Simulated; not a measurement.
# As: single points about a listed cell

Aim: see how energy, forces, stress and gap of As answer to random distortions, further strains and shifts, distortions that keep the symmetry, other functionals. Nothing is relaxed unless a step says so.

Method: DFT PBE, scalar-relativistic, plane waves, PAW.

1 further run of the same task is left out (set aside as unsound or not needed).

### 1 Starting point

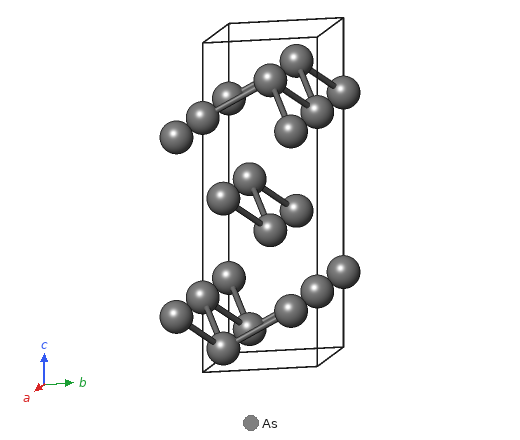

Start, viewed slightly off an axis; arsenic grey. 2×1×1 cells are drawn. The cell drawn here is the conventional one.

Coordinates:

```xyz
2
Lattice="1.8797 1.0853 3.4858 -1.8797 1.0853 3.4858 0.0000 -2.1705 3.4858" Properties=species:S:1:pos:R:3 pbc="T T T"
As    0.0000    0.0000    2.3795
As    0.0000    0.0000    8.0779
```

The structure comes from the Crystallography Open Database.

### 2 A change within a subgroup

What differs from the listed cell: strain xx, yy, zz, yz, xz, xy = +2.0, -5.7, +4.6, -3.4, +0.0, +0.0 %; atoms moved by 0.15 Å root mean square, at most 0.15 Å.

The input, input.yaml:

```yaml
crystal:
  lattice:
    - [1.9179083715, 0.9052239371, 3.6081394745]
    - [-1.9179083715, 0.9052239371, 3.6081394745]
    - [0.0, -2.1649506831, 3.7185118256]
  atoms:
    - { symbol: As, position: [0.2484256545, 0.2484256545, 0.1799527524] }
    - { symbol: As, position: [0.7515743455, 0.7515743455, 0.8200472476] }
basis:
  ecutwfc: 420
kpoints:
  mp_grid: { grid: [12, 12, 12] }
hamiltonian:
  xc: pbe
scf:
  occupations: { method: gaussian, width: 0.1 }
output:
  forces: true
  stress: true
  eigenvalues: true
```

Output (excerpt; [...] marks lines left out):

```text
Warning: RAYON_NUM_THREADS=1 ignored (pool sized by the plan → 1); use --threads N
[...]
Pseudopotentials: kind: paw
Pseudopotential: As, paw, valence charge 15, recommended cutoff 420 eV (normal), As.paw
Functional definition: PBE
[...]
Crystal: 2 atoms, lattice volume = 42.875 Å³
Basis set: ecut = 420 eV, 835 PW (Γ), exchange–correlation on 60×60×60 points (8 copies of the dense FFT grid, shifted against one another)
Bands: 19, of which v1, the nominal top of the filled ones, is band 15 counted from 1 (14 counted from 0)
Symmetry: 4 space group operations
Space group: C2/m (ITA 12), of the structure as read, at distance tolerance 3.5e-5 Å
k-points: 476 of 1728
[...]
SCF iter   1: F=—  HF=-9712.071957 eV  |F-HF|=—  |Δ(HF+E_count)|=         —  Δρ=1.88e-3  dr2=1.41e-3  ethr=1.77e-3  ⟨swp⟩=5.4  Hψ=42758  notcnv=0
[...]
SCF iter   7: F=-9712.071548 eV  HF=-9712.071548 eV  |F-HF|=4.17e-8  |Δ(HF+E_count)|=   9.17e-8  Δρ=7.23e-6  dr2=1.92e-8  ethr=3.33e-10  ⟨swp⟩=5.0  Hψ=38685  notcnv=0
[...]
SCF converged after 7 iterations
Free energy (F): -9712.071548 eV
[...]
E sigma→0 (E₀):  -9712.070415 eV
Entropy (-TS):   -0.002266 eV (-1.133 meV/atom)
Fermi energy:    10.973615 eV
[...]
--- Forces (eV/Å), atoms counted from 1 ---
  atom   1  As    -0.00000000    -0.83140813     0.42187861
  atom   2  As     0.00000000     0.83140813    -0.42187861
[...]
--- Stress (GPa, compression-positive) ---
        4.781063      -0.000000      -0.000000
       -0.000000       8.803650       0.527203
       -0.000000       0.527205       5.358157
  P = ⅓ Tr σ = 6.3143 GPa (63.143 kbar)
--- Band table (eV; the first three rows and the last of 476) ---
  k-point 0: bands = ["-25.4828", "-25.4767", "-25.4404", "-25.4208", "-25.3969", "-25.3642", "-25.3540", "-25.3472", "-25.3159", "-25.3099", "-4.3679", "4.9104", "7.7015", "8.5502", "9.7185", "12.3352", "13.3063", "13.8694", "17.0369"]
[...]
```

Run time: 5.5 s. Hardware: 1 thread of an x86-64 CPU, shared host; peak memory 0.62 GiB.

### 3 Another functional, on a distorted cell: r2SCAN

What differs from the listed cell: strain xx, yy, zz, yz, xz, xy = +2.0, +2.0, -4.0, +0.0, +0.0, +0.0 %; atoms moved by 0.25 Å root mean square, at most 0.25 Å.

The input, input.yaml:

```yaml
crystal:
  lattice:
    - [1.9170436867, 1.1068056886, 3.3457814768]
    - [-1.9170436867, 1.1068056886, 3.3457814768]
    - [0.0, -2.2136113772, 3.3457814768]
  atoms:
    - { symbol: As, position: [0.2514467217, 0.2514467217, 0.2514467217] }
    - { symbol: As, position: [0.7485532783, 0.7485532783, 0.7485532783] }
basis:
  ecutwfc: 500
kpoints:
  mp_grid: { grid: [15, 15, 15] }
hamiltonian:
  xc: r2scan
scf:
  occupations: { method: gaussian, width: 0.1 }
output:
  forces: true
  stress: true
  eigenvalues: true
  populations: true
```

Output (excerpt; [...] marks lines left out):

```text
Warning: RAYON_NUM_THREADS=1 ignored (pool sized by the plan → 1); use --threads N
[...]
[... 1 set-up line as earlier in the session ...]
Pseudopotential: As, paw, valence charge 15, recommended cutoff 500 eV (meta_gga), As.paw
Functional definition: r2SCAN
[...]
Crystal: 2 atoms, lattice volume = 42.594 Å³
Basis set: ecut = 500 eV, 1063 PW (Γ), exchange–correlation on 120×120×120 points (64 copies of the dense FFT grid, shifted against one another)
Bands: 19, of which v1, the nominal top of the filled ones, is band 15 counted from 1 (14 counted from 0)
Symmetry: 12 space group operations
Space group: R-3m (ITA 166), of the structure as read, at distance tolerance 3.5e-5 Å
k-points: 344 of 3375
[...]
SCF iter   1: F=—  HF=-9728.753449 eV  |F-HF|=—  |Δ(HF+E_count)|=         —  Δρ=2.91e-3  dr2=2.52e-3  dr2_τ=1.01e-3  ethr=1.77e-3  ⟨swp⟩=5.1  Hψ=28457  notcnv=0
[...]
SCF converged after 6 iterations
Free energy (F): -9728.766721 eV
[...]
E sigma→0 (E₀):  -9728.764542 eV
Entropy (-TS):   -0.004357 eV (-2.179 meV/atom)
Fermi energy:    10.334164 eV
[...]
--- Forces (eV/Å), atoms counted from 1 ---
  atom   1  As     0.00000000    -0.00000000     0.29808853
  atom   2  As     0.00000000     0.00000000    -0.29808853
[...]
--- Stress (GPa, compression-positive) ---
       -3.568665       0.000000       0.000000
        0.000000      -3.568665       0.000000
       -0.000000       0.000000      -8.402133
  P = ⅓ Tr σ = -5.1798 GPa (-51.798 kbar)
--- Band table (eV; the first three rows and the last of 344) ---
  k-point 0: bands = ["-26.4562", "-26.4562", "-26.4197", "-26.4100", "-26.4100", "-26.3711", "-26.3641", "-26.3641", "-26.3326", "-26.3326", "-4.6856", "4.7899", "7.8357", "8.7605", "8.7605", "14.2508", "14.2508", "14.6805", "16.3219"]
[...]
--- Löwdin populations: 2 sites ---
  site symbol       q [e]
     0     As     14.9642
     1     As     14.9642
  spilling = 0.002386 (of n_electrons = 30.000000)
```

It took 8.7 s on 1 thread of an x86-64 CPU, shared host; peak memory 0.69 GiB.

Per atom:

```csv
atom,Löwdin electrons
As1,14.96
As2,14.96
```

### 4 A distortion of lower symmetry

The change: strain xx, yy, zz, yz, xz, xy = +1.5, +3.7, -3.4, -1.2, -1.0, -1.0 %; atoms moved by 0.25 Å root mean square, at most 0.25 Å.

The input, input.yaml:

```yaml
crystal:
  lattice:
    - [1.8622354015, 1.0664986506, 3.3369393327]
    - [-1.9553853667, 1.1044319947, 3.3753614116]
    - [-0.013723743, -2.2920262951, 3.3938527859]
  atoms:
    - { symbol: As, position: [0.2233902054, 0.1823957543, 0.3036472805] }
    - { symbol: As, position: [0.7766097946, 0.8176042457, 0.6963527195] }
basis:
  ecutwfc: 420
kpoints:
  mp_grid: { grid: [12, 12, 12] }
hamiltonian:
  xc: pbe
scf:
  occupations: { method: gaussian, width: 0.1 }
output:
  forces: true
  stress: true
  eigenvalues: true
```

Output (excerpt; [...] marks lines left out):

```text
Warning: RAYON_NUM_THREADS=1 ignored (pool sized by the plan → 1); use --threads N
[...]
[... 3 set-up lines as earlier in the session ...]
[...]
Crystal: 2 atoms, lattice volume = 43.421 Å³
Basis set: ecut = 420 eV, 857 PW (Γ), exchange–correlation on 54×60×60 points (8 copies of the dense FFT grid, shifted against one another)
Bands: 19, of which v1, the nominal top of the filled ones, is band 15 counted from 1 (14 counted from 0)
Symmetry: 2 space group operations
Space group: P-1 (ITA 2), of the structure as read, at distance tolerance 3.5e-5 Å
k-points: 868 of 1728
[...]
SCF iter   1: F=—  HF=-9711.929123 eV  |F-HF|=—  |Δ(HF+E_count)|=         —  Δρ=1.99e-3  dr2=1.85e-3  ethr=1.77e-3  ⟨swp⟩=5.3  Hψ=78264  notcnv=0
[...]
SCF iter   7: F=-9711.928759 eV  HF=-9711.928759 eV  |F-HF|=6.00e-8  |Δ(HF+E_count)|=   1.27e-7  Δρ=8.10e-6  dr2=2.05e-8  ethr=3.33e-10  ⟨swp⟩=5.0  Hψ=71203  notcnv=0
[...]
SCF converged after 7 iterations
Free energy (F): -9711.928759 eV
[...]
E sigma→0 (E₀):  -9711.928013 eV
Entropy (-TS):   -0.001493 eV (-0.746 meV/atom)
Fermi energy:    10.362871 eV
[...]
--- Forces (eV/Å), atoms counted from 1 ---
  atom   1  As    -0.16495369     1.86335256     1.03796662
  atom   2  As     0.16495369    -1.86335256    -1.03796662
[...]
--- Stress (GPa, compression-positive) ---
        1.546814      -0.970627       0.578236
       -0.970629      10.695037       8.832209
        0.578235       8.832209       1.727636
  P = ⅓ Tr σ = 4.6565 GPa (46.565 kbar)
--- Band table (eV; the first three rows and the last of 868) ---
  k-point 0: bands = ["-25.8029", "-25.7142", "-25.7113", "-25.7009", "-25.6715", "-25.6542", "-25.6206", "-25.6123", "-25.6033", "-25.5382", "-4.4430", "4.8821", "7.2728", "8.6486", "9.5504", "11.9665", "12.0548", "15.1121", "16.6327"]
[...]
```

Run time: 9.9 s. Hardware: 1 thread of an x86-64 CPU, shared host; peak memory 0.85 GiB.

### 5 Functional and cell changed: r2SCAN

Against the listed cell: strain xx, yy, zz, yz, xz, xy = -2.3, -2.3, -2.3, +0.0, +0.0, +0.0 %.

The input, input.yaml:

```yaml
crystal:
  lattice:
    - [1.8360828776, 1.0600629436, 3.4047955629]
    - [-1.8360828776, 1.0600629436, 3.4047955629]
    - [0.0, -2.1201258873, 3.4047955629]
  atoms:
    - { symbol: As, position: [0.22754, 0.22754, 0.22754] }
    - { symbol: As, position: [0.77246, 0.77246, 0.77246] }
basis:
  ecutwfc: 500
kpoints:
  mp_grid: { grid: [15, 15, 15] }
hamiltonian:
  xc: r2scan
scf:
  occupations: { method: gaussian, width: 0.1 }
output:
  forces: true
  stress: true
  eigenvalues: true
```

Output (excerpt; [...] marks lines left out):

```text
Warning: RAYON_NUM_THREADS=1 ignored (pool sized by the plan → 1); use --threads N
[...]
[... 3 set-up lines as earlier in the session ...]
[...]
Crystal: 2 atoms, lattice volume = 39.762 Å³
Basis set: ecut = 500 eV, 1003 PW (Γ), exchange–correlation on 120×120×120 points (64 copies of the dense FFT grid, shifted against one another)
Bands: 19, of which v1, the nominal top of the filled ones, is band 15 counted from 1 (14 counted from 0)
[... 1 set-up line as earlier in the session ...]
Space group: R-3m (ITA 166), of the structure as read, at distance tolerance 3.4e-5 Å
k-points: 344 of 3375
[...]
SCF iter   1: F=—  HF=-9729.007706 eV  |F-HF|=—  |Δ(HF+E_count)|=         —  Δρ=4.12e-3  dr2=6.72e-3  dr2_τ=3.44e-3  ethr=1.77e-3  ⟨swp⟩=5.2  Hψ=30414  notcnv=0
[...]
SCF converged after 6 iterations
Free energy (F): -9729.026148 eV
[...]
E sigma→0 (E₀):  -9729.025861 eV
Entropy (-TS):   -0.000574 eV (-0.287 meV/atom)
Fermi energy:    12.246029 eV
[...]
--- Forces (eV/Å), atoms counted from 1 ---
  atom   1  As     0.00000000    -0.00000000     0.44932079
  atom   2  As    -0.00000000     0.00000000    -0.44932079
[...]
--- Stress (GPa, compression-positive) ---
        9.132698      -0.000000      -0.000000
       -0.000000       9.132698       0.000000
       -0.000000       0.000000       6.996318
  P = ⅓ Tr σ = 8.4206 GPa (84.206 kbar)
--- Band table (eV; the first three rows and the last of 344) ---
  k-point 0: bands = ["-25.3005", "-25.3005", "-25.2372", "-25.2372", "-25.1972", "-25.1429", "-25.1429", "-25.1284", "-25.0881", "-25.0881", "-4.4888", "6.5394", "9.0143", "9.6184", "9.6184", "13.9351", "15.2085", "15.2085", "19.2295"]
[...]
```

Wall time 9 s (1 thread of an x86-64 CPU, shared host); peak memory 0.71 GiB.

[end of part 1 of 2]
